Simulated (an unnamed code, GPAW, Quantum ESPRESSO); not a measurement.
# Angle-resolved view of monolayer VO2F, part 7 of 9

Aim: the bands that angle-resolved photoemission would see on monolayer VO2F, and the vacuum level.

unnamed code, Quantum ESPRESSO 7.5 and GPAW 26.7.0; DFT, PBEsol+U, plane-wave PAW, default files, scalar-relativistic (the session's first sound run).

So far, gap on the k-mesh (eV): step 3 (relaxing the atoms, PBEsol+U) 2.64; step 4 (layer-resolved bands, DOS and potential, PBEsol+U) 2.64; step 5 (with LDA, LDA+U) 2.58; step 6 (the same cell in Quantum ESPRESSO) 2.63.

### 9. Quantum ESPRESSO: bands

Level of this step: DFT, PBEsol+U, plane waves, ultrasoft GBRV pseudopotentials, scalar-relativistic (Quantum ESPRESSO).

The bands are solved at chosen points on the fixed potential, and their plane-wave coefficients give each state's share by layer.

Contents of bands.in:

```
&control
  calculation = 'bands'
  prefix = 'pes'
  outdir = './tmp'
  pseudo_dir = './pp'
  verbosity = 'high'
  tefield = .true.
  dipfield = .true.
/
&system
  ibrav = 0
  nat = 4
  ntyp = 3
  ecutwfc = 40.0
  ecutrho = 200.0
  occupations = 'smearing'
  nbnd = 25
  smearing = 'fd'
  degauss = 0.00147
  nspin = 2
  starting_magnetization(3) = 0.154
  edir = 3
  emaxpos = 0.98
  eopreg = 0.04
  eamp = 0.0
/
&electrons
  conv_thr = 4e-09
  mixing_beta = 0.3
  electron_maxstep = 120
  mixing_mode = 'local-TF'
  diago_full_acc = .true.
/
ATOMIC_SPECIES
F 18.9984 f_pbesol_v1.4.uspp.F.UPF
O 15.9990 o_pbesol_v1.2.uspp.F.UPF
V 50.9415 v_pbesol_v1.4.uspp.F.UPF
CELL_PARAMETERS angstrom
 3.128476171 -0.000000000 -0.000000000
 -0.000000000 4.131999526 0.000000000
 -0.000000000 0.000000000 17.453189806
ATOMIC_POSITIONS crystal
F 0.500000000 0.634205372 0.568841689
O 0.500000000 0.155785022 0.472569187
V 0.500000000 0.540686282 0.472814769
O -0.000000000 0.642542781 0.429965237
K_POINTS crystal
48
 0.50000000 0.00000000 0.00000000 1
 0.46428571 0.00000000 0.00000000 1
 0.42857143 0.00000000 0.00000000 1
 0.39285714 0.00000000 0.00000000 1
 0.35714286 0.00000000 0.00000000 1
 0.32142857 0.00000000 0.00000000 1
 ! [... 40 more points ...]
 0.50000000 0.10000000 0.00000000 1
 0.50000000 0.05000000 0.00000000 1
HUBBARD (ortho-atomic)
U V-3d 3.25
```

On the command line:

```bash
> OMP_NUM_THREADS=1 mpirun -n 4 pw.x -nk 4 -in bands.in > bands.out
```

What it wrote:

```text
[banner, memory and clock lines left out]
Program PWSCF v.7.5 starts

          URL

     Presently no symmetry can be used with electric field

     Atomic positions and unit cell read from directory:
     ./tmp/pes.save/

     G-vector sticks info

     bravais-lattice index     =            0
     lattice parameter (alat)  =       5.9120  a.u.
     unit-cell volume          =    1522.5253 (a.u.)^3
     number of atoms/cell      =            4
     number of atomic types    =            3
     number of electrons       =        32.00
     number of Kohn-Sham states=           25
     kinetic-energy cutoff     =      40.0000  Ry
     charge density cutoff     =     200.0000  Ry
     Exchange-correlation= SLA  PW   PSX  PSC
                           (   1   4  10   8   0   0   0)
     Hubbard projectors: ortho-atomic
     Hubbard parameters of DFT+U (Dudarev formulation) in eV:
     U(V-3d) =  3.2500

     Internal variables: lda_plus_u =T, lda_plus_u_kind = 0

     Internal variables: orbital_resolved =F, hub_pot_fix =F, apply_U = F

     celldm(1)=   5.911963  celldm(2)=   0.000000  celldm(3)=   0.000000
     celldm(4)=   0.000000  celldm(5)=   0.000000  celldm(6)=   0.000000

     crystal axes: (cart. coord. in units of alat)
               a(1) = (   1.000000  -0.000000  -0.000000 )
               a(2) = (  -0.000000   1.320771   0.000000 )
               a(3) = (  -0.000000   0.000000   5.578815 )

     reciprocal axes: (cart. coord. in units 2 pi/alat)
               b(1) = (  1.000000  0.000000  0.000000 )
               b(2) = (  0.000000  0.757134  0.000000 )
               b(3) = (  0.000000  0.000000  0.179250 )

     PseudoPot. # 1 for F  read from file:
     ./pp/f_pbesol_v1.4.uspp.F.UPF
     Pseudo is Ultrasoft, Zval =  7.0
     Generated by new atomic code, or converted to UPF format
     Using radial grid of  799 points,  4 beta functions with:
                l(1) =   0
                l(2) =   0
                l(3) =   1
                l(4) =   1
     Q(r) pseudized with  8 coefficients,  rinner =    0.950   0.950   0.950

     PseudoPot. # 2 for O  read from file:
     ./pp/o_pbesol_v1.2.uspp.F.UPF
     Pseudo is Ultrasoft + core correction, Zval =  6.0
     Generated by new atomic code, or converted to UPF format
     Using radial grid of  737 points,  5 beta functions with:
                l(1) =   0
                l(2) =   0
                l(3) =   1
                l(4) =   1
                l(5) =   2
     Q(r) pseudized with  8 coefficients,  rinner =    0.900   0.900   0.900
                                                       0.900   0.900

     PseudoPot. # 3 for V  read from file:
     ./pp/v_pbesol_v1.4.uspp.F.UPF
     Pseudo is Ultrasoft + core correction, Zval = 13.0
     Generated by new atomic code, or converted to UPF format
     Using radial grid of  853 points,  6 beta functions with:
                l(1) =   0
                l(2) =   0
                l(3) =   1
                l(4) =   1
                l(5) =   2
                l(6) =   2
     Q(r) pseudized with  8 coefficients,  rinner =    1.100   1.100   1.100
                                                       1.100   1.100

     atomic species   valence    mass     pseudopotential
     F                 7.00    18.99840     F ( 1.00)
     O                 6.00    15.99900     O ( 1.00)
     V                13.00    50.94150     V ( 1.00)

     Starting magnetic structure
     atomic species   magnetization
     F               0.000
     O               0.000
     V               0.154

     No symmetry found

                                    s                        frac. trans.

      isym =  1     identity

 cryst.   s( 1) = (     1          0          0      )
                  (     0          1          0      )
                  (     0          0          1      )

 cart.    s( 1) = (  1.0000000  0.0000000  0.0000000 )
                  (  0.0000000  1.0000000  0.0000000 )
                  (  0.0000000  0.0000000  1.0000000 )

   Cartesian axes

     site n.     atom                  positions (alat units)
         1        F      tau(   1) = (   0.5000000   0.8376398   3.1734626  )
         2        O      tau(   2) = (   0.5000000   0.2057563   2.6363761  )
         3        V      tau(   3) = (   0.5000000   0.7141226   2.6377461  )
         4        O      tau(   4) = (  -0.0000000   0.8486517   2.3986965  )

   Crystallographic axes

     site n.     atom                  positions (cryst. coord.)
         1        F      tau(   1) = (  0.5000000  0.6342054  0.5688417  )
         2        O      tau(   2) = (  0.5000000  0.1557850  0.4725692  )
         3        V      tau(   3) = (  0.5000000  0.5406863  0.4728148  )
         4        O      tau(   4) = (  0.0000000  0.6425428  0.4299652  )

     number of k points=    48  Fermi-Dirac smearing, width (Ry)=  0.0015
                       cart. coord. in units 2pi/alat
        k(    1) = (   0.5000000   0.0000000   0.0000000), wk =   0.0208333
        k(    2) = (   0.4642857   0.0000000   0.0000000), wk =   0.0208333
        k(    3) = (   0.4285714   0.0000000   0.0000000), wk =   0.0208333
        k(    4) = (   0.3928571   0.0000000   0.0000000), wk =   0.0208333
        k(    5) = (   0.3571429   0.0000000   0.0000000), wk =   0.0208333
        k(    6) = (   0.3214286   0.0000000   0.0000000), wk =   0.0208333
        k(    7) = (   0.2857143   0.0000000   0.0000000), wk =   0.0208333
        k(    8) = (   0.2500000   0.0000000   0.0000000), wk =   0.0208333
        k(    9) = (   0.2142857   0.0000000   0.0000000), wk =   0.0208333
        k(   10) = (   0.1785714   0.0000000   0.0000000), wk =   0.0208333
        k(   11) = (   0.1428571   0.0000000   0.0000000), wk =   0.0208333
        k(   12) = (   0.1071429   0.0000000   0.0000000), wk =   0.0208333
        k(   13) = (   0.0714286   0.0000000   0.0000000), wk =   0.0208333
        k(   14) = (   0.0357143   0.0000000   0.0000000), wk =   0.0208333
        k(   15) = (   0.0000000   0.0000000   0.0000000), wk =   0.0208333
        k(   16) = (   0.0000000   0.0378567   0.0000000), wk =   0.0208333
[...]
cryst. coord.
[...]
k(   41) = (   0.5000000   0.4000000   0.0000000), wk =   0.0208333
        k(   42) = (   0.5000000   0.3500000   0.0000000), wk =   0.0208333
        k(   43) = (   0.5000000   0.3000000   0.0000000), wk =   0.0208333
        k(   44) = (   0.5000000   0.2500000   0.0000000), wk =   0.0208333
        k(   45) = (   0.5000000   0.2000000   0.0000000), wk =   0.0208333
        k(   46) = (   0.5000000   0.1500000   0.0000000), wk =   0.0208333
[...]
HUBBARD ENERGY =    0.2594  (Ry)

     Adding external electric field

     Computed dipole along edir(3) :
        Elec. dipole         -0.1227 Ry au,         -0.3119 Debye
        Ion. dipole          -0.1242 Ry au,         -0.3157 Debye
        Dipole               -0.1810 Ry au,         -0.4601 Debye
        Dipole field         -0.0015 Ry au,

        Potential amp.        0.0946 Ry
        Total length         31.6625 bohr

     Adding external electric field

     Computed dipole along edir(3) :
        Elec. dipole         -0.1227 Ry au,         -0.3119 Debye
        Ion. dipole          -0.1242 Ry au,         -0.3157 Debye
        Dipole               -0.1810 Ry au,         -0.4601 Debye
        Dipole field         -0.0015 Ry au,

        Potential amp.        0.0946 Ry
        Total length         31.6625 bohr

     STARTING HUBBARD OCCUPATIONS:

     =================== HUBBARD OCCUPATIONS ===================
     ------------------------ ATOM    3 ------------------------
     Tr[ns(  3)] (up, down, total) =   1.62262  1.62276  3.24538
     Atomic magnetic moment for atom   3 =  -0.00014
     SPIN  1
     eigenvalues:
       0.274  0.277  0.330  0.348  0.393
     eigenvectors (columns):
       0.857 -0.000 -0.391  0.000  0.336
       0.000  0.988  0.000  0.155  0.000
       0.405 -0.000  0.914 -0.000  0.029
      -0.318  0.000  0.111 -0.000  0.942
       0.000 -0.155  0.000  0.988  0.000
     occupation matrix ns (before diag.):
       0.296 -0.000 -0.019  0.035 -0.000
      -0.000  0.279  0.000  0.000  0.011
      -0.019  0.000  0.321  0.009 -0.000
       0.035  0.000  0.009  0.380  0.000
      -0.000  0.011 -0.000  0.000  0.346
     SPIN  2
     eigenvalues:
       0.274  0.277  0.330  0.348  0.393
     eigenvectors (columns):
       0.857 -0.000  0.390 -0.000 -0.336
       0.000  0.988  0.000  0.155 -0.000
       0.405 -0.000 -0.914  0.000 -0.029
      -0.318  0.000 -0.111 -0.000 -0.941
      -0.000 -0.155  0.000  0.988 -0.000
     occupation matrix ns (before diag.):
       0.296 -0.000 -0.019  0.035  0.000
      -0.000  0.279  0.000 -0.000  0.011
      -0.019  0.000  0.321  0.009  0.000
       0.035 -0.000  0.009  0.380  0.000
       0.000  0.011  0.000  0.000  0.346

     Number of occupied Hubbard levels =    3.2454

     Atomic wfc used for Hubbard projectors are orthogonalized

     Starting wfcs are   22 randomized atomic wfcs +    3 random wfcs

     Band Structure Calculation
     Davidson diagonalization with overlap

     Computing kpt #:     1  of    24 on this pool

     Computing kpt #:     2  of    24 on this pool

     Computing kpt #:     3  of    24 on this pool

     Computing kpt #:     4  of    24 on this pool

     Computing kpt #:     5  of    24 on this pool

     Computing kpt #:     6  of    24 on this pool

     Computing kpt #:     7  of    24 on this pool

     Computing kpt #:     8  of    24 on this pool

     Computing kpt #:     9  of    24 on this pool

     Computing kpt #:    10  of    24 on this pool

     Computing kpt #:    11  of    24 on this pool

     Computing kpt #:    12  of    24 on this pool

     Computing kpt #:    13  of    24 on this pool

     Computing kpt #:    14  of    24 on this pool

     Computing kpt #:    15  of    24 on this pool

     Computing kpt #:    16  of    24 on this pool

     Computing kpt #:    17  of    24 on this pool

     Computing kpt #:    18  of    24 on this pool

     Computing kpt #:    19  of    24 on this pool

     Computing kpt #:    20  of    24 on this pool

     Computing kpt #:    21  of    24 on this pool

     Computing kpt #:    22  of    24 on this pool

     Computing kpt #:    23  of    24 on this pool

     Computing kpt #:    24  of    24 on this pool

     ethr =  1.25E-11,  avg # of iterations = 48.8

     End of band structure calculation

 ------ SPIN UP ------------

          k = 0.5000 0.0000 0.0000 (  6504 PWs)   bands (ev):

   -69.8699 -44.0026 -43.9657 -43.9307 -26.8553 -21.6952 -21.3274  -9.5003
    -9.2481  -9.2429  -8.5498  -8.4567  -7.1076  -6.9799  -6.9297  -6.5955
    -2.9452  -2.6808  -1.3240  -1.2767  -0.8132   4.9228   5.2235   5.8006
     6.1440

          k = 0.4643 0.0000 0.0000 (  6540 PWs)   bands (ev):

   -69.8701 -44.0031 -43.9633 -43.9307 -26.8564 -21.7069 -21.3240  -9.5104
    -9.3073  -9.1721  -8.5342  -8.4573  -7.1270  -6.9748  -6.9286  -6.6187
    -2.9240  -2.6374  -1.4258  -1.1821  -0.8052   4.5577   5.5495   5.5569
     5.7753

          k = 0.4286 0.0000 0.0000 (  6532 PWs)   bands (ev):

   -69.8706 -44.0042 -43.9567 -43.9304 -26.8594 -21.7401 -21.3153  -9.5388
    -9.3533  -9.0913  -8.4994  -8.4487  -7.1710  -6.9866  -6.9242  -6.6707
    -2.8637  -2.5136  -1.5471  -1.0821  -0.7787   4.1006   5.1265   5.2304
     6.1552

          k = 0.3929 0.0000 0.0000 (  6538 PWs)   bands (ev):

   -69.8714 -44.0057 -43.9475 -43.9289 -26.8642 -21.7902 -21.3049  -9.5785
    -9.3857  -9.0046  -8.4924  -8.3892  -7.2280  -7.0390  -6.9399  -6.6995
    -2.7728  -2.3309  -1.6565  -1.0023  -0.7296   3.6661   4.6844   4.8180
     6.0590

          k = 0.3571 0.0000 0.0000 (  6522 PWs)   bands (ev):

   -69.8725 -44.0073 -43.9405 -43.9219 -26.8707 -21.8524 -21.2955  -9.6187
    -9.4106  -8.9123  -8.5034  -8.2953  -7.3069  -7.1326  -6.9722  -6.6797
    -2.6629  -2.1406  -1.7166  -0.9402  -0.6599   3.2611   4.2636   4.4328
     5.7042

          k = 0.3214 0.0000 0.0000 (  6522 PWs)   bands (ev):

   -69.8737 -44.0090 -43.9388 -43.9070 -26.8784 -21.9225 -21.2890  -9.6513
[...]
5.3645

          k = 0.2857 0.0000 0.0000 (  6514 PWs)   bands (ev):

[...]
5.0516

          k = 0.2500 0.0000 0.0000 (  6506 PWs)   bands (ev):

[...]
4.7688

          k = 0.2143 0.0000 0.0000 (  6486 PWs)   bands (ev):

[...]
4.5182

          k = 0.1786 0.0000 0.0000 (  6476 PWs)   bands (ev):

[...]
4.3015

          k = 0.1429 0.0000 0.0000 (  6456 PWs)   bands (ev):

[...]
4.1207

          k = 0.1071 0.0000 0.0000 (  6460 PWs)   bands (ev):

[...]
3.9777

          k = 0.0714 0.0000 0.0000 (  6454 PWs)   bands (ev):

[...]
3.8741

          k = 0.0357 0.0000 0.0000 (  6473 PWs)   bands (ev):

[...]
3.8113

          k = 0.0000 0.0000 0.0000 (  6487 PWs)   bands (ev):

[...]
3.7903

          k = 0.0000 0.0379 0.0000 (  6469 PWs)   bands (ev):

[...]
3.8114

[...]
------ SPIN DOWN ----------

[...]
k = 0.5000 0.3029 0.0000 (  6532 PWs)   bands (ev):

[...]
7.3984

          k = 0.5000 0.2650 0.0000 (  6516 PWs)   bands (ev):

[...]
7.1658

          k = 0.5000 0.2271 0.0000 (  6544 PWs)   bands (ev):

[...]
6.8947

          k = 0.5000 0.1893 0.0000 (  6524 PWs)   bands (ev):

[...]
6.6650

          k = 0.5000 0.1514 0.0000 (  6516 PWs)   bands (ev):

[...]
6.4772

          k = 0.5000 0.1136 0.0000 (  6494 PWs)   bands (ev):

[...]
-9.3010  -9.2701  -8.7101  -8.5931  -7.4401  -6.8819  -6.8712  -6.4143
    -2.8679  -2.6636  -1.3112  -1.1974  -0.4206   5.0915   5.4057   5.8883
     6.3313

          k = 0.5000 0.0757 0.0000 (  6522 PWs)   bands (ev):

   -69.8700 -44.0027 -43.9658 -43.9317 -26.8547 -21.6941 -21.3038  -9.4993
    -9.2703  -9.2552  -8.6335  -8.5207  -7.2532  -6.9214  -6.9183  -6.5175
    -2.9067  -2.6732  -1.2927  -1.2470  -0.6454   4.9978   5.3047   5.8403
     6.2272

          k = 0.5000 0.0379 0.0000 (  6534 PWs)   bands (ev):

   -69.8700 -44.0027 -43.9658 -43.9311 -26.8552 -21.6949 -21.3213  -9.5001
    -9.2535  -9.2460  -8.5731  -8.4734  -7.1383  -6.9619  -6.9346  -6.5769
    -2.9349  -2.6790  -1.2999  -1.2809  -0.7739   4.9415   5.2438   5.8106
     6.1648

     XML data file, pseudopotentials, collected wavefunctions

     Hubbard U routines
```

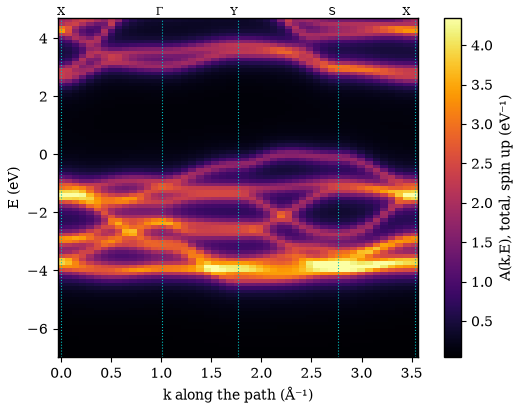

A(k,E), total, spin up over k along the path and E. Zero: valence-band maximum.

Peaks of A(k,E) at the labelled points: for each region the eleven nearest the zero at most, each over 6 % of that point's highest, and the highest may be left out; weight and spread sum the levels within three half widths or 0.3 eV, so near peaks share levels. Peaks of the spectral function, the first 40 of 96 rows:

```csv
point,weight on,E (eV),A (1/eV),weight near the peak,rms spread of levels (eV)
X,total,-3.68,8.152,6,0.12
X,total,-2.94,6.808,4,0.047
X,total,-1.4,9.315,8,0.189
X,total,2.84,4.679,4,0.132
X,total,4.28,6.88,6,0.23
X,top,-3.7,0.716,0.593,0.127
X,top,-2.9,0.233,0.116,0.022
X,top,-1.38,0.147,0.09,0.052
X,top,2.88,0.062,0.047,0.128
X,top,4.26,0.132,0.105,0.221
X,middle,-3.68,1.629,1.147,0.121
X,middle,-2.96,2.226,1.335,0.042
X,middle,-1.44,3.46,2.745,0.16
X,middle,2.84,2.215,1.885,0.132
X,middle,4.28,3.15,2.879,0.235
X,bottom,-3.72,0.155,0.126,0.128
X,bottom,-2.96,0.081,0.038,0.039
X,bottom,-1.4,0.498,0.481,0.199
X,bottom,-1.04,0.42,0.481,0.199
X,bottom,2.64,0.175,0.119,0.1
X,bottom,4.28,0.259,0.189,0.181
Γ,total,-3.94,6.399,4,0.059
Γ,total,-3.08,5.677,4,0.116
Γ,total,-2.34,7.292,4,0.001
Γ,total,-1.64,4.645,4,0.225
Γ,total,-1.14,5.589,6,0.278
Γ,total,3.04,3.722,4,0.254
Γ,total,3.54,3.75,4,0.254
Γ,top,-4,0.713,0.44,0.018
Γ,top,-3.18,0.256,0.171,0.116
Γ,top,-2.36,0.238,0.127,0
Γ,top,-1.66,0.123,0.063,0.103
Γ,top,3.54,0.061,0.048,0.234
Γ,middle,-3.94,1.252,0.756,0.058
Γ,middle,-3.18,1.352,0.939,0.115
Γ,middle,-2.34,1.81,0.946,0.001
Γ,middle,-1.64,1.967,2.087,0.222
Γ,middle,-1.18,2.652,2.669,0.259
Γ,middle,3.04,2.081,2.035,0.252
Γ,middle,3.52,1.692,2.035,0.252
```

Levels are drawn here with a half width of 0.2 eV, so heights of A(k,E) don't compare between steps with other widths.

[end of part 7 of 9]

[Logs are printed without paths, hosts, clocks, repeated set-up lines and the standing remarks that a program may print on its own settings, such as how far it seeks lower states.]

[Hosts, paths, dates, database ids (printed as entryN), source tags and the programs' standing remarks are cut or masked in the printed files.]

[Maps of the electrostatic potential energy from the unnamed code leave out the sawtooth potential of an applied field or a dipole correction, so their vacuum need not be flat; work functions include it.]
